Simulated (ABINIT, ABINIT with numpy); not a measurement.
# Zero-point renormalisation of the gap of CsH by perturbation theory, part 2 of 3

Aim: the zero-point and thermal shift of the gap of CsH in non-adiabatic Allen–Heine–Cardona theory.

ABINIT 10.8.3; DFT PBEsol, scalar-relativistic, plane waves, PseudoDojo norm-conserving pseudopotentials.

So far. Step 7 (The electron–phonon self-energy, k-mesh 8×8×8, fine …): On the mass shell the zero-point shift moves by +163 meV from the mesh before. Step 8 (Self-energy, k-mesh 16×16×16, fine mesh 16×16×16): On the mass shell the zero-point shift moves by +42 meV from the mesh before. The relaxed cell has a = 6.251 Å (conventional setting).

The database entry behind the starting cell differs from later determinations by our own check (0.1 to 0.3 % short, probably kX units), so it need not match the best structure at ambient conditions.

## (9) Bands for the sum, k-mesh 24×24×24

Against step 5, at the same geometry, the k-mesh changes.

nscf24_15.abi

```
# bands on the mesh of the sum
iscf -2
getden_filepath "gso_DEN"
tolwfr 1.0d-16
nbdbuf 4
prtwf 1

# basis, mesh and filling
ecut 36.0
ngkpt 24 24 24
nshiftk 1
shiftk 0.0 0.0 0.0
istwfk *1
occopt 1
nband 19
nstep 100
diemac 9.0
prtebands 0
prtgsr 0

# cell and atoms
acell 3*1.0 Angstrom
rprim 
    -3.125377055 0.0 3.125377055
    0.0 3.125377055 3.125377055
    -3.125377055 3.125377055 0.0
ntypat 2
znucl 55 1
natom 2
typat 1 2
xred 
    0.0 0.0 0.0
    0.5 0.5 0.5
pp_dirpath "./pseudo"
pseudos "Cs.upf, H.upf"
```

The mesh is denser.

Command:

```console
> OMP_NUM_THREADS=1 mpirun -n 4 abinit nscf24_15.abi > nscf24_15.log
```

Numbers of over 12 decimals in the logs are rounded to 6 here.

Output:

```text
- input  file    -> nscf24_15.abi
- output file    -> nscf24_15.abo
- root for input  files -> nscf24_15i
- root for output files -> nscf24_15o

 Symmetries : space group Fm -3 m (#225); Bravais cF (face-center cubic)
================================================================================
 Values of the parameters that define the memory need of the present run
     intxc =       0    ionmov =       0      iscf =      -2    lmnmax =       8
     lnmax =       8     mgfft =      48  mpssoang =       4    mqgrid =    3001
[...]
[...]
                       outvars : Printing only first  50 k-points.
           xangst      0.0000000000E+00  0.0000000000E+00  0.0000000000E+00
[...]
xcart      0.0000000000E+00  0.0000000000E+00  0.0000000000E+00
                      -5.9061066741E+00  5.9061066741E+00  5.9061066741E+00
             xred      0.0000000000E+00  0.0000000000E+00  0.0000000000E+00
                       5.0000000000E-01  5.0000000000E-01  5.0000000000E-01
            znucl       55.00000    1.00000

================================================================================
```

Elapsed: 10 min, on 4 MPI ranks of Arm Neoverse V1, shared host; peak memory 0.21 GiB; 41 min of CPU time.

## (10) Self-energy, k-mesh 24×24×24, fine mesh 24×24×24

A denser mesh for the sum, with the potentials interpolated from the coarse one.

eph_q24.abi

```
# electron-phonon self-energy
optdriver 7
eph_task 4
getddb_filepath "merged_DDB"
getdvdb_filepath "merged_DVDB"
getwfk_filepath "nscf24_15o_WFK"
getpot_filepath "gso_POT"
ddb_ngqpt 4 4 4
eph_ngqpt_fine 24 24 24
eph_stern 1
eph_intmeth 1
zcut 0.01 eV
tmesh 0.0 100.0 9
gw_qprange 0
symsigma 1
eph_frohl_ntheta 12
nfreqsp 241
freqspmax 2.4 eV
prtphdos 0
mixprec 1
boxcutmin 1.1
tolwfr 1.0d-14

# basis, mesh and filling
ecut 36.0
ngkpt 24 24 24
nshiftk 1
shiftk 0.0 0.0 0.0
istwfk *1
occopt 1
nband 15
nstep 100
diemac 9.0
prtebands 0
prtgsr 0

# cell and atoms
acell 3*1.0 Angstrom
rprim 
    -3.125377055 0.0 3.125377055
    0.0 3.125377055 3.125377055
    -3.125377055 3.125377055 0.0
ntypat 2
znucl 55 1
natom 2
typat 1 2
xred 
    0.0 0.0 0.0
    0.5 0.5 0.5
pp_dirpath "./pseudo"
pseudos "Cs.upf, H.upf"
```

Command:

```console
> OMP_NUM_THREADS=1 mpirun -n 4 abinit eph_q24.abi > eph_q24.log
```

Output:

```text
- input  file    -> eph_q24.abi
- output file    -> eph_q24.abo
- root for input  files -> eph_q24i
- root for output files -> eph_q24o

 Symmetries : space group Fm -3 m (#225); Bravais cF (face-center cubic)
================================================================================
 Values of the parameters that define the memory need of the present run
     intxc =       0    ionmov =       0      iscf =       7    lmnmax =       8
     lnmax =       8     mgfft =      27  mpssoang =       4    mqgrid =    3001
[...]
tolwfr      1.00000000E-14
            tmesh      0.00000000E+00  1.00000000E+02  9.00000000E+00
            typat      1  2
           xangst      0.0000000000E+00  0.0000000000E+00  0.0000000000E+00
[...]
xcart      0.0000000000E+00  0.0000000000E+00  0.0000000000E+00
                      -5.9061066741E+00  5.9061066741E+00  5.9061066741E+00
             xred      0.0000000000E+00  0.0000000000E+00  0.0000000000E+00
                       5.0000000000E-01  5.0000000000E-01  5.0000000000E-01
             zcut      3.67493222E-04 Hartree
            znucl       55.00000    1.00000

================================================================================
```

Run time: 3.6 min. Hardware: 4 MPI ranks; peak memory 0.52 GiB.

Bands 1 to 5 are filled; E_QP and Z are left blank where the level sits near a pole and the linearised equation fails. Self energy, by row:

```
T (K)   k1  k2  k3  band  E_KS (eV)  E_QP (eV)  E_QP - E_KS (eV)  Re Sigma(E_KS) (eV)  Im Sigma(E_KS) (eV)      Z  Fan-Migdal (eV)  Debye-Waller (eV)
    0  0.5   0   0     5      2.263      2.373              0.11                0.181               -0.007  0.608           -2.453              2.634
    0  0.5   0   0     6       4.33      4.236            -0.094               -0.134               -0.004  0.699           -0.142              0.008
  300  0.5   0   0     5      2.263      2.352             0.089                 0.17               -0.014  0.524           -4.765              4.935
  300  0.5   0   0     6       4.33       4.26             -0.07               -0.121               -0.008  0.576           -0.523              0.402
  600  0.5   0   0     5      2.263          -                 -                0.206               -0.049      -            -8.31              8.516
  600  0.5   0   0     6       4.33          -                 -               -0.126               -0.023      -           -0.944              0.818
```

Non-adiabatic Allen-Heine-Cardona theory, fixed cell. Shift of the fundamental gap, on the mass shell against temperature:

```csv
temperature (K),"shift of the fundamental gap, on the mass shell (meV)"
0,-315
100,-304
200,-292
300,-291
400,-299
500,-314
600,-332
700,-354
800,-376
```

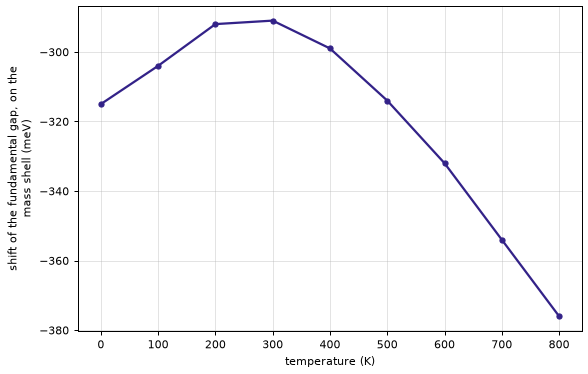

Shift of the fundamental gap, on the mass shell against temperature.

On the mass shell the zero-point shift moves by +3 meV from the mesh before.

## (11) Self-energy on 24×24×24, no Fröhlich term, k-mesh 24×24×24, fine mesh 24×24×24

eph_q24-nofrohl.abi, as its differences from eph_q24.abi of step 10:

```diff
@@ -15,3 +15,3 @@
 symsigma 1
-eph_frohl_ntheta 12
+eph_frohl_ntheta 0
 nfreqsp 241
```

Command:

```console
> OMP_NUM_THREADS=1 mpirun -n 4 abinit eph_q24-nofrohl.abi > eph_q24-nofrohl.log
```

Output:

```text
- input  file    -> eph_q24-nofrohl.abi
- output file    -> eph_q24-nofrohl.abo
- root for input  files -> eph_q24-nofrohli
- root for output files -> eph_q24-nofrohlo

 Symmetries : space group Fm -3 m (#225); Bravais cF (face-center cubic)
================================================================================
 Values of the parameters that define the memory need of the present run
     intxc =       0    ionmov =       0      iscf =       7    lmnmax =       8
     lnmax =       8     mgfft =      27  mpssoang =       4    mqgrid =    3001
[...]
tolwfr      1.00000000E-14
            tmesh      0.00000000E+00  1.00000000E+02  9.00000000E+00
            typat      1  2
           xangst      0.0000000000E+00  0.0000000000E+00  0.0000000000E+00
[...]
xcart      0.0000000000E+00  0.0000000000E+00  0.0000000000E+00
                      -5.9061066741E+00  5.9061066741E+00  5.9061066741E+00
             xred      0.0000000000E+00  0.0000000000E+00  0.0000000000E+00
                       5.0000000000E-01  5.0000000000E-01  5.0000000000E-01
             zcut      3.67493222E-04 Hartree
            znucl       55.00000    1.00000

================================================================================
```

Elapsed: 3.6 min, on 4 MPI ranks; peak memory 0.52 GiB; 14 min of CPU time.

This step gave:

```
zero-point shift, linearised       : -154 meV
zero-point shift on the mass shell : -239 meV
valence shift                      : 143 meV, on the mass shell, 0 K
conduction shift                   : -96 meV, on the mass shell, 0 K
gap shift at 300 K                 : -215 meV
```

Bands 1 to 5 are filled; E_QP and Z are left blank where the level sits near a pole and the linearised equation fails. Self energy, by row:

```csv
T (K),k1,k2,k3,band,E_KS (eV),E_QP (eV),E_QP - E_KS (eV),Re Sigma(E_KS) (eV),Im Sigma(E_KS) (eV),Z,Fan-Migdal (eV),Debye-Waller (eV)
0,0.5,0,0,5,2.263,2.35,0.087,0.143,-0.007,0.608,-2.491,2.634
0,0.5,0,0,6,4.33,4.262,-0.067,-0.096,-0.004,0.699,-0.104,0.008
300,0.5,0,0,5,2.263,2.332,0.069,0.132,-0.014,0.524,-4.803,4.935
300,0.5,0,0,6,4.33,4.282,-0.048,-0.083,-0.008,0.576,-0.485,0.402
600,0.5,0,0,5,2.263,-,-,0.168,-0.049,-,-8.348,8.516
600,0.5,0,0,6,4.33,-,-,-0.088,-0.023,-,-0.906,0.818
```

Non-adiabatic Allen-Heine-Cardona theory, fixed cell. Shift of the fundamental gap, on the mass shell against temperature:

```
temperature (K)  shift of the fundamental gap, on the mass shell (meV)
              0                                                   -239
            100                                                   -229
            200                                                   -216
            300                                                   -215
            400                                                   -223
            500                                                   -238
            600                                                   -256
            700                                                   -278
            800                                                   -302
```

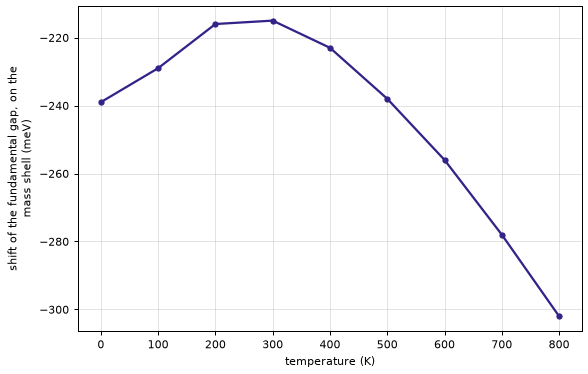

Shift of the fundamental gap, on the mass shell against temperature.

This run: without the analytic Froehlich term at the zone centre.

The two runs compared:

| quantity | this run | reference run on the same mesh | difference |
| --- | --- | --- | --- |
| zero-point shift on the mass shell (meV) | -239 | -315 | 76 |
| valence shift (meV, on the mass shell, 0 K) | 143 | 181 | -38 |
| conduction shift (meV, on the mass shell, 0 K) | -96 | -134 | 38 |
| gap shift at 300 K (meV) | -215 | -291 | 76 |

The two runs differ clearly in the conduction shift: -96 meV, on the mass shell, 0 K against -134 meV, on the mass shell, 0 K.

## (12) Convergence with the mesh

This step: DFT PBEsol, scalar-relativistic, plane waves, PseudoDojo norm-conserving pseudopotentials (ABINIT with numpy post-processing).

Hardware: a CPU of Arm Neoverse V1, shared host.

Fundamental gap on each mesh; potentials interpolated from the coarse mesh. Series, by row:

```
mesh of the sum  Kohn-Sham gap (eV)  zero-point shift, linearised quasiparticle equation (meV)  zero-point shift on the mass shell (meV)  the same without the Froehlich term at the zone centre (meV)  shift at 300 K on the mass shell (meV)  CPU time with the phonons (s)
          4x4x4               2.067                                                       -486                                      -523                                                           -63                                    -480                          11030
          8x8x8               2.067                                                       -308                                      -360                                                          -133                                    -330                          11188
       16x16x16               2.067                                                       -229                                      -318                                                          -204                                    -300                          12040
       24x24x24               2.067                                                       -204                                      -315                                                          -239                                    -291                          14281
```

## (13) Self-energy on 4×4×4, broadening 1 meV, zcut 0.001 eV

This step: DFT PBEsol, scalar-relativistic, plane waves, PseudoDojo norm-conserving pseudopotentials (ABINIT 10.8.3).

eph_q4-zcut1.abi, as its differences from eph_q24-nofrohl.abi of step 11:

```diff
@@ -5,9 +5,9 @@
 getdvdb_filepath "merged_DVDB"
-getwfk_filepath "nscf24_15o_WFK"
+getwfk_filepath "nscf4_15o_WFK"
 getpot_filepath "gso_POT"
 ddb_ngqpt 4 4 4
-eph_ngqpt_fine 24 24 24
+eph_ngqpt_fine 4 4 4
 eph_stern 1
 eph_intmeth 1
-zcut 0.01 eV
+zcut 0.001 eV
 tmesh 0.0 100.0 9
@@ -15,3 +15,3 @@
 symsigma 1
-eph_frohl_ntheta 0
+eph_frohl_ntheta 12
 nfreqsp 241
@@ -25,3 +25,3 @@
 ecut 36.0
-ngkpt 24 24 24
+ngkpt 4 4 4
 nshiftk 1
```

Command:

```console
> OMP_NUM_THREADS=1 mpirun -n 4 abinit eph_q4-zcut1.abi > eph_q4-zcut1.log
```

Output:

```text
- input  file    -> eph_q4-zcut1.abi
- output file    -> eph_q4-zcut1.abo
- root for input  files -> eph_q4-zcut1i
- root for output files -> eph_q4-zcut1o

 Symmetries : space group Fm -3 m (#225); Bravais cF (face-center cubic)
================================================================================
 Values of the parameters that define the memory need of the present run
     intxc =       0    ionmov =       0      iscf =       7    lmnmax =       8
     lnmax =       8     mgfft =      27  mpssoang =       4    mqgrid =    3001
[...]
tolwfr      1.00000000E-14
            tmesh      0.00000000E+00  1.00000000E+02  9.00000000E+00
            typat      1  2
           xangst      0.0000000000E+00  0.0000000000E+00  0.0000000000E+00
[...]
xcart      0.0000000000E+00  0.0000000000E+00  0.0000000000E+00
                      -5.9061066741E+00  5.9061066741E+00  5.9061066741E+00
             xred      0.0000000000E+00  0.0000000000E+00  0.0000000000E+00
                       5.0000000000E-01  5.0000000000E-01  5.0000000000E-01
             zcut      3.67493222E-05 Hartree
            znucl       55.00000    1.00000

================================================================================
```

Wall time 4.6 s (4 MPI ranks); peak memory 0.09 GiB.

This step gave:

| Property | Result |
| --- | --- |
| zero-point shift, linearised | -486 meV |
| zero-point shift on the mass shell | -523 meV |
| valence shift | 278 meV, on the mass shell, 0 K |
| conduction shift | -245 meV, on the mass shell, 0 K |
| Z of the valence top | 0.912 |
| Z of the conduction bottom | 0.952 |
| gap shift at 300 K | -480 meV |

Bands 1 to 5 are filled. Self energy, by row:

```
T (K)   k1  k2  k3  band  E_KS (eV)  E_QP (eV)  E_QP - E_KS (eV)  Re Sigma(E_KS) (eV)  Im Sigma(E_KS) (eV)      Z  Fan-Migdal (eV)  Debye-Waller (eV)
    0  0.5   0   0     5      2.263      2.517             0.253                0.278                    0  0.912           -2.352               2.63
    0  0.5   0   0     6       4.33      4.097            -0.233               -0.245                    0  0.952           -0.251              0.006
  300  0.5   0   0     5      2.263      2.482             0.219                0.258                    0  0.849           -4.239              4.497
  300  0.5   0   0     6       4.33      4.133            -0.197               -0.222                    0  0.886           -0.567              0.345
  600  0.5   0   0     5      2.263      2.458             0.195                0.255                    0  0.764           -7.383              7.639
  600  0.5   0   0     6       4.33      4.165            -0.165               -0.203                    0   0.81           -0.907              0.704
```

Non-adiabatic Allen-Heine-Cardona theory, fixed cell. The shift of the fundamental gap, on the mass shell by temperature:

```
temperature (K)  shift of the fundamental gap, on the mass shell (meV)
              0                                                   -523
            100                                                   -510
            200                                                   -493
            300                                                   -480
            400                                                   -471
            500                                                   -464
            600                                                   -458
            700                                                   -453
            800                                                   -450
```

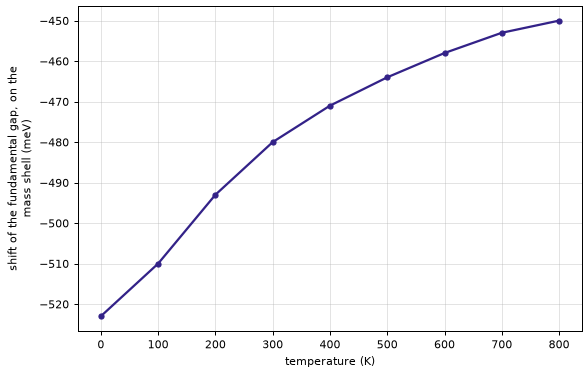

Shift of the fundamental gap, on the mass shell against temperature.

This run: changed: zcut 0.001 eV.

[end of part 2 of 3]

[Launcher and loader lines and one remark on files are left out of these logs.]

[Logs are printed without paths, hosts, clocks, repeated set-up lines and the standing remarks that a program may print on its own settings, such as how far it seeks lower states.]

[Hosts, paths, dates, database ids (printed as entryN), source tags and the programs' standing remarks are cut or masked in the printed files.]
